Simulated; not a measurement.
**Zr$_{12}$PO$_{23}$: geometry relaxation (part 1 of 3)**

- system: Zr$_{12}$PO$_{23}$ (defect cell, 36 atoms in the cell)
- method: DFT PBE, scalar-relativistic, plane waves, PAW, spin-polarised

The structure derives from an entry of the Crystallography Open Database.

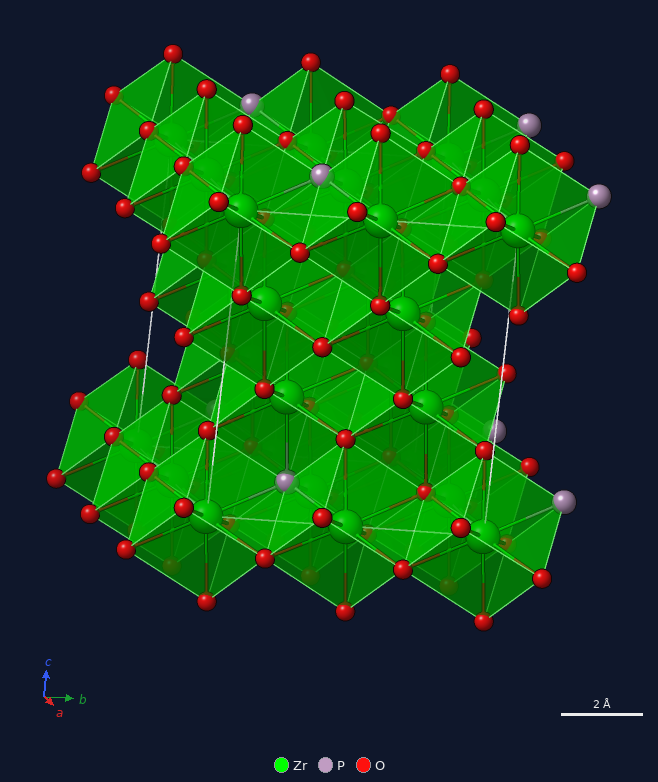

The input geometry (polyhedral view of the cell of the calculation, seen slightly off an axis; polyhedra are completed across the faces of the cell).

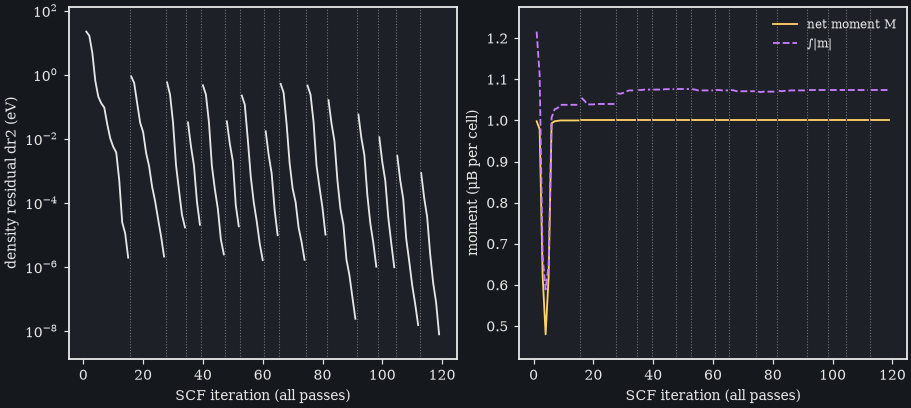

Convergence of the self-consistent field: density residual dr2 and magnetic moment against the SCF iteration. The dotted lines part the SCF passes of the relaxation: geometry steps, rejected trials and re-solves on a re-selected basis. The 15 passes take 5 to 15 iterations each, 119 in all. The net moment starts and ends at 1.0 μB per cell, with excursions between 0.5 and 1.0 on the way.

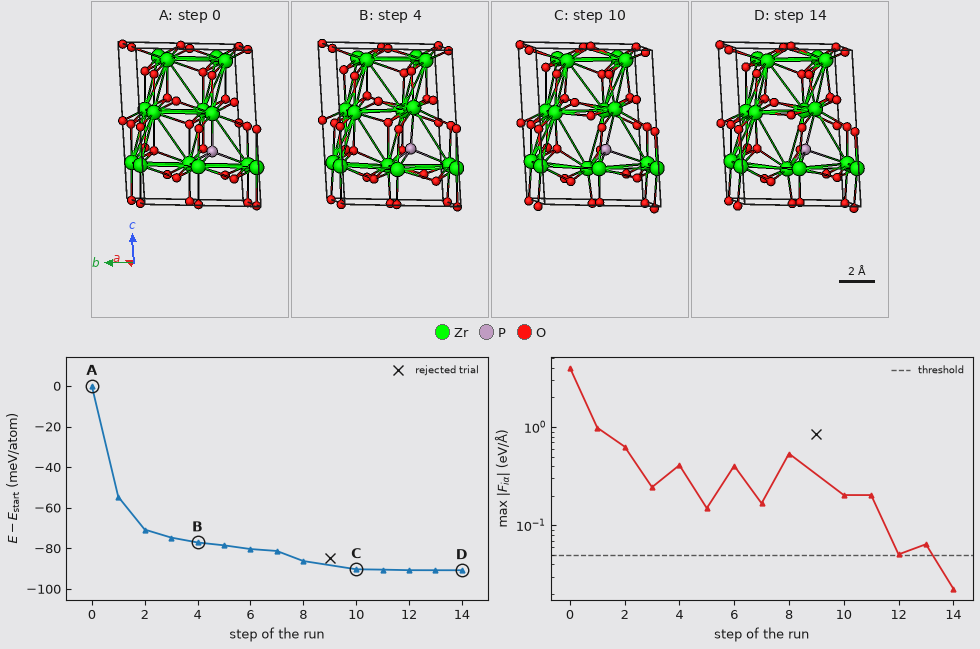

Frames of the relaxation (ball-and-stick view of the cell of the calculation (origin shifted), seen at an oblique angle) above the curves, on which the letters mark them (the first geometry is step 0 here and step 1 in the log).

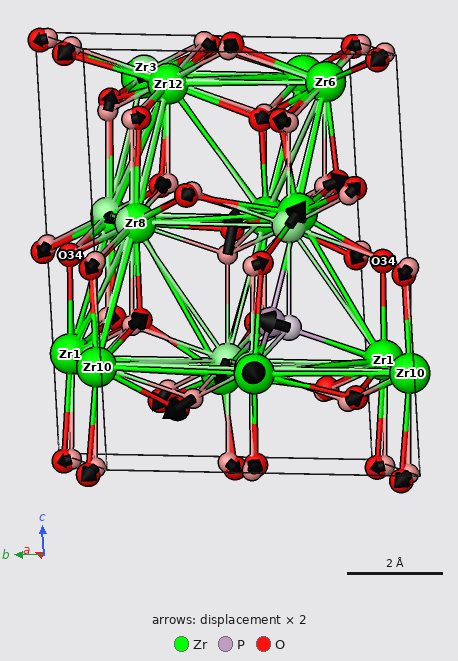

Start (faint) and end (solid) with the displacements as black arrows, magnified 2 times (ball-and-stick view of the cell of the calculation (origin shifted), seen at an oblique angle). The largest move is that of O28, 0.54 Å. By element the largest moves are O 0.54 Å, P 0.44 Å, Zr 0.35 Å. The lattice vectors keep their values. Distances before and after: Zr7–O28 2.252 → 3.095 Å, Zr4–O27 2.129 → 2.782 Å, Zr4–Zr7 3.552 → 3.984 Å, Zr1–P13 2.205 → 2.561 Å. Bonds break: Zr7–O28 (2.25 → 3.09 Å). Among the angles that change: Zr7–O19–Zr8 110.1° → 126.7°, Zr1–P13–Zr2 110.5° → 94.1°, Zr7–O22–Zr11 109.8° → 126.3°. The energy falls by 90.8 meV per atom in 14 geometry steps. The largest force component goes from 4 to 0.023 eV/Å. The line search rejected the trial step at point 9 (counted from 0) and went back. (Atoms are counted from 1 in the order of the input.)

The input and output of the run follow.

**Input file**
```yaml
crystal:
  lattice:
    - [-5.07, 5.07, 0.0]
    - [0.0, 5.07, 5.07]
    - [2.535, 7.605, -5.07]
  atoms:
    - { symbol: Zr, position: [-0.0028362455, -0.0020850795, -0.0024184426], spin: 0.5 }
    - { symbol: Zr, position: [0.6657188609, 0.3310386245, 0.3329203024], spin: 0.5 }
    - { symbol: Zr, position: [0.333333, 0.666667, 0.666667] }
    - { symbol: Zr, position: [0.5045425406, 0.5012675472, -0.0021419458], spin: 0.5 }
    - { symbol: Zr, position: [0.166667, 0.833333, 0.333333] }
    - { symbol: Zr, position: [0.833333, 0.166667, 0.666667] }
    - { symbol: Zr, position: [-0.0006792882, 0.5023178291, -0.002093478], spin: 0.5 }
    - { symbol: Zr, position: [0.666667, 0.833333, 0.333333] }
    - { symbol: Zr, position: [0.333333, 0.166667, 0.666667] }
    - { symbol: Zr, position: [0.5, 0.0, 0.0] }
    - { symbol: Zr, position: [0.166667, 0.333333, 0.333333] }
    - { symbol: Zr, position: [0.833333, 0.666667, 0.666667] }
    - { symbol: P, position: [0.7974315376, 0.3303625855, 0.0853721664], spin: 0.5 }
    - { symbol: O, position: [0.458333, 0.666667, 0.416667] }
    - { symbol: O, position: [0.125, 0.0, 0.75] }
    - { symbol: O, position: [0.291667, 0.833333, 0.083333] }
    - { symbol: O, position: [0.958333, 0.166667, 0.416667] }
    - { symbol: O, position: [0.625, 0.5, 0.75] }
    - { symbol: O, position: [0.791667, 0.833333, 0.083333] }
    - { symbol: O, position: [0.458333, 0.166667, 0.416667] }
    - { symbol: O, position: [0.125, 0.5, 0.75] }
    - { symbol: O, position: [0.291667, 0.333333, 0.083333] }
    - { symbol: O, position: [0.958333, 0.666667, 0.416667] }
    - { symbol: O, position: [0.625, 0.0, 0.75] }
    - { symbol: O, position: [0.375, 0.0, 0.25] }
    - { symbol: O, position: [0.041667, 0.333333, 0.583333] }
    - { symbol: O, position: [0.7062413323, 0.6631935167, 0.9160672832] }
    - { symbol: O, position: [0.8732462711, 0.5016407167, 0.2543491443] }
    - { symbol: O, position: [0.541667, 0.833333, 0.583333] }
    - { symbol: O, position: [0.2093945475, 0.1679603876, 0.9203551911] }
    - { symbol: O, position: [0.380258245, 0.4964507933, 0.2457258284] }
    - { symbol: O, position: [0.041667, 0.833333, 0.583333] }
    - { symbol: O, position: [0.7069202068, 0.1683087618, 0.9163453278] }
    - { symbol: O, position: [0.8721539419, 0.0052108504, 0.2489997782] }
    - { symbol: O, position: [0.541667, 0.333333, 0.583333] }
    - { symbol: O, position: [0.208333, 0.666667, 0.916667] }
magnetization:
  spin_polarized: true
basis:
  ecutwfc: 420
  fft_grid_basis: typed
kpoints:
  mp_grid: { grid: [2, 2, 2] }
hamiltonian:
  xc: pbe
  pseudopotentials: { kind: paw }
scf:
  occupations: { method: gaussian, width: 0.05 }
output:
  forces: true
  stress: false
  eigenvalues: false
  bader: false
  write_density: false
  volumetric_format: npy
  populations: true
relax:
  adjacent_minimum: "off"
  max_steps: 30
  f_tol: 0.05
```

Launch command:
```bash
dft run input.yaml --threads 4 --pin off --max-ram 10240MiB --backend cpu --events-out ev --progress --plain --runs-dir out
```

**What the program printed**
```
settings of this run that can trade accuracy for cost: output.eigenvalues: false. Do not mix this run's numbers with those of runs without the same settings; the input reference describes each key
Engine: dft, aarch64-unknown-linux-gnu
Pseudopotentials: kind: paw
Pseudopotential: Zr, paw, valence charge 12, recommended cutoff 420 eV (normal), Zr.paw
Pseudopotential: P, paw, valence charge 5, recommended cutoff 420 eV (normal), P.paw
Pseudopotential: O, paw, valence charge 6, recommended cutoff 420 eV (normal), O.paw
Functional definition: PBE
  parameter kappa = 0.804
  parameter beta = 0.06672455060314922
  exchange = pbe_x(kappa = kappa, mu = beta*pi^2/3)
  correlation = pbe_c(beta = beta)
Crystal: 36 atoms, lattice volume = 390.972 Å³
Basis set: ecut = 420 eV, 7567 PW (Γ), exchange–correlation on 96×96×128 points (8 copies of the dense FFT grid, shifted against one another)
Bands: 181, of which v1, the nominal top of the filled ones, is band 144 counted from 1 (143 counted from 0)
Symmetry: 1 space group operations
Space group: P1 (ITA 1), of the structure as read, at distance tolerance 7.3e-5 Å
Magnetic group: BNS 1.1 (UNI 1), of the structure as read, at distance tolerance 7.3e-5 Å
k-points: 8
Non-local potential: Zr, projectors of the file, l = 0: 3, l = 1: 2, l = 2: 2, l = 3: 2
Non-local potential: P, projectors of the file, l = 0: 2, l = 1: 2, l = 2: 2
Non-local potential: O, projectors of the file, l = 0: 2, l = 1: 2, l = 2: 1
PAW form: soft (Blöchl's): semilocal exchange-correlation on the pseudo side does not see the compensation charge
PAW one-centre angular grid: Zr, 590 points (default); XC on 64 Gauss nodes
PAW one-centre angular grid: P, 110 points (default); XC on 64 Gauss nodes
PAW one-centre angular grid: O, 110 points (default); XC on 64 Gauss nodes
Initial density: superposition of atomic densities (chi_scale 0.1, normalization cell, long waves kept (reshape's long-wave potential 0.33 eV rms))
Starting moments: Σ|m| = 2.5 μB on 5 of 36 sites
Initial wavefunctions: pseudopotential atomic-orbital guess
Functional: x = pbe(κ = 0.804, μ = 0.2195149727645171), c = pbe(β = 0.06672455060314922)
SCF iter   1: F=—  HF=-64059.526116 eV  |F-HF|=—  |Δ(HF+E_count)|=         —  Δρ=3.05e-2 (↑2.89e-2 ↓3.05e-2)  dr2=2.20e1  dr2_m=9.88e-2  M=0.998 μB ∫|m|=1.216 μB  β_m=0.30  ethr=3.10e-3  ⟨swp⟩=5.1  Hψ=10677  notcnv=0  defer=226
Mixer restart at iter 1: flushing history
preconditioner: auto → Kerker (q_TF=auto, 2.591 Å⁻¹)  [metal: Δε(μ)=0.022 eV  Ē_g=16.678 eV  σ=0.050 eV  W_gap=0.24  n_scr=108 (ndim 8)  ℏωp=30.5 eV  f_vac=0.000  D(μ)=10.31/eV (n_scr^D=80)]
spin=Collinear: Kerker preconditioning applied to the charge; magnetization (m = ρ↑ − ρ↓) channel mixes plain (no charge-response kernel on spin).
SCF iter   2: F=—  HF=-64061.734590 eV  |F-HF|=—  |Δ(HF+E_count)|=    2.21e0  Δρ=2.38e-2 (↑2.23e-2 ↓2.38e-2)  dr2=1.63e1  dr2_m=6.09e-2  M=0.979 μB ∫|m|=1.111 μB  β_m=0.65  ethr=3.10e-3  ⟨swp⟩=2.0  Hψ=3472  notcnv=0  defer=318
SCF iter   3: F=—  HF=-64063.992760 eV  |F-HF|=—  |Δ(HF+E_count)|=    2.26e0  Δρ=9.58e-3 (↑8.32e-3 ↓9.58e-3)  dr2=4.80e0  dr2_m=6.37e-3  M=0.623 μB ∫|m|=0.669 μB  β_m=0.72  ethr=3.10e-3  ⟨swp⟩=3.0  Hψ=4320  notcnv=0  defer=464
SCF iter   4: F=—  HF=-64062.365791 eV  |F-HF|=—  |Δ(HF+E_count)|=    1.63e0  Δρ=4.77e-3 (↑4.77e-3 ↓4.44e-3)  dr2=6.40e-1  dr2_m=4.28e-3  M=0.480 μB ∫|m|=0.589 μB  β_m=0.85  ethr=1.67e-3  ⟨swp⟩=2.9  Hψ=4686  notcnv=0  defer=494
SCF iter   5: F=—  HF=-64063.236516 eV  |F-HF|=—  |Δ(HF+E_count)|=   8.71e-1  Δρ=3.11e-3 (↑2.53e-3 ↓3.11e-3)  dr2=2.05e-1  dr2_m=2.07e-3  M=0.619 μB ∫|m|=0.646 μB  β_m=0.91  ethr=2.23e-4  ⟨swp⟩=2.1  Hψ=4664  notcnv=0  defer=494
SCF iter   6: F=—  HF=-64063.250943 eV  |F-HF|=—  |Δ(HF+E_count)|=         —  Δρ=3.03e-3 (↑2.81e-3 ↓3.03e-3)  dr2=1.27e-1  dr2_m=1.06e-2  M=0.993 μB ∫|m|=1.007 μB  β_m=0.91  ethr=7.16e-5  ⟨swp⟩=2.0  Hψ=4510  notcnv=0  defer=494
Mixer restart at iter 6: flushing history
SCF iter   7: F=—  HF=-64063.251218 eV  |F-HF|=—  |Δ(HF+E_count)|=   2.74e-4  Δρ=2.74e-3 (↑2.10e-3 ↓2.74e-3)  dr2=9.36e-2  dr2_m=1.17e-3  M=0.998 μB ∫|m|=1.027 μB  β_m=0.75  ethr=4.44e-5  ⟨swp⟩=2.0  Hψ=4511  notcnv=0  defer=494
SCF iter   8: F=—  HF=-64063.238666 eV  |F-HF|=—  |Δ(HF+E_count)|=   1.26e-2  Δρ=7.78e-4 (↑6.74e-4 ↓7.78e-4)  dr2=2.82e-2  dr2_m=5.21e-4  M=0.999 μB ∫|m|=1.030 μB  β_m=0.88  ethr=3.26e-5  ⟨swp⟩=2.0  Hψ=4413  notcnv=0  defer=494
SCF iter   9: F=—  HF=-64063.236059 eV  |F-HF|=—  |Δ(HF+E_count)|=         —  Δρ=3.73e-4 (↑3.73e-4 ↓3.67e-4)  dr2=1.02e-2  dr2_m=1.34e-5  M=1.000 μB ∫|m|=1.038 μB  β_m=0.88  ethr=9.82e-6  ⟨swp⟩=2.2  Hψ=4151  notcnv=0  defer=494
Mixer restart at iter 9: flushing history
SCF iter  10: F=—  HF=-64063.235605 eV  |F-HF|=—  |Δ(HF+E_count)|=   4.54e-4  Δρ=2.75e-4 (↑2.75e-4 ↓2.74e-4)  dr2=5.58e-3  dr2_m=4.97e-6  M=1.000 μB ∫|m|=1.038 μB  β_m=0.93  ethr=3.54e-6  ⟨swp⟩=1.9  Hψ=3810  notcnv=0  defer=494
SCF iter  11: F=—  HF=-64063.235302 eV  |F-HF|=—  |Δ(HF+E_count)|=   3.02e-4  Δρ=3.04e-4 (↑2.81e-4 ↓3.04e-4)  dr2=3.73e-3  dr2_m=4.72e-6  M=1.000 μB ∫|m|=1.038 μB  β_m=0.65  ethr=1.95e-6  ⟨swp⟩=2.0  Hψ=4083  notcnv=0  defer=494
SCF iter  12: F=—  HF=-64063.234746 eV  |F-HF|=—  |Δ(HF+E_count)|=   5.57e-4  Δρ=8.99e-5 (↑8.56e-5 ↓8.99e-5)  dr2=5.16e-4  dr2_m=2.09e-6  M=1.000 μB ∫|m|=1.038 μB  β_m=0.68  ethr=1.30e-6  ⟨swp⟩=2.0  Hψ=3575  notcnv=0  defer=494
SCF iter  13: F=—  HF=-64063.234646 eV  |F-HF|=—  |Δ(HF+E_count)|=   9.93e-5  Δρ=3.91e-5 (↑2.82e-5 ↓3.91e-5)  dr2=2.45e-5  dr2_m=1.34e-6  M=1.000 μB ∫|m|=1.038 μB  β_m=0.84  ethr=1.80e-7  ⟨swp⟩=2.0  Hψ=4057  notcnv=0  defer=494
SCF iter  14: F=—  HF=-64063.234651 eV  |F-HF|=—  |Δ(HF+E_count)|=   4.60e-6  Δρ=3.03e-5 (↑1.97e-5 ↓3.03e-5)  dr2=1.10e-5  dr2_m=3.43e-7  M=1.000 μB ∫|m|=1.038 μB  β_m=0.82  ethr=8.55e-9  ⟨swp⟩=1.0  Hψ=7256  notcnv=0
SCF iter  15: F=-64063.234651 eV  HF=-64063.234651 eV  |F-HF|=9.67e-7  |Δ(HF+E_count)|=   5.88e-7  Δρ=1.55e-5 (↑1.02e-5 ↓1.55e-5)  dr2=1.93e-6  dr2_m=1.07e-7  M=1.000 μB ∫|m|=1.038 μB  ethr=3.85e-9  ⟨swp⟩=3.0  Hψ=6266  notcnv=0
SCF 1 converged in 15 iterations: F = -64063.234651 eV  dr2 = 1.93e-6
  greatest PAW one-centre occupation: 0.995 electrons in one spin orbital (limit 2), on the Zr atom at site 1 (counted from 0), in its partial waves of l = 0
relax step   1: F+E_penalty+E_count = -64063.23465052 eV  Δ(F+E_penalty+E_count) = +0.000e0 eV  max|allowed force component| = 4.034e0 eV/Å  Δτ_max = 0.0000 Å  (15 SCF iters, dr2 threshold 6.25e-5 eV, accepted)
Initial density: handed on by an earlier stage of this run
Starting moments: Σ|m| = 2.5 μB on 5 of 36 sites; this step starts from the density that it was given
Initial wavefunctions: those handed on with the density
iter 1 solved again at ethr=3.07e-4 eV; its pass at ethr=3.10e-3 eV (dr2=8.80e-1 eV) is discarded
```

Timing: the run behind this (36 atoms in its input) took 11 min of wall time on 4 threads of Arm Neoverse N1, with a peak memory of 2.3 GiB. The host was shared, and the program was a development build.
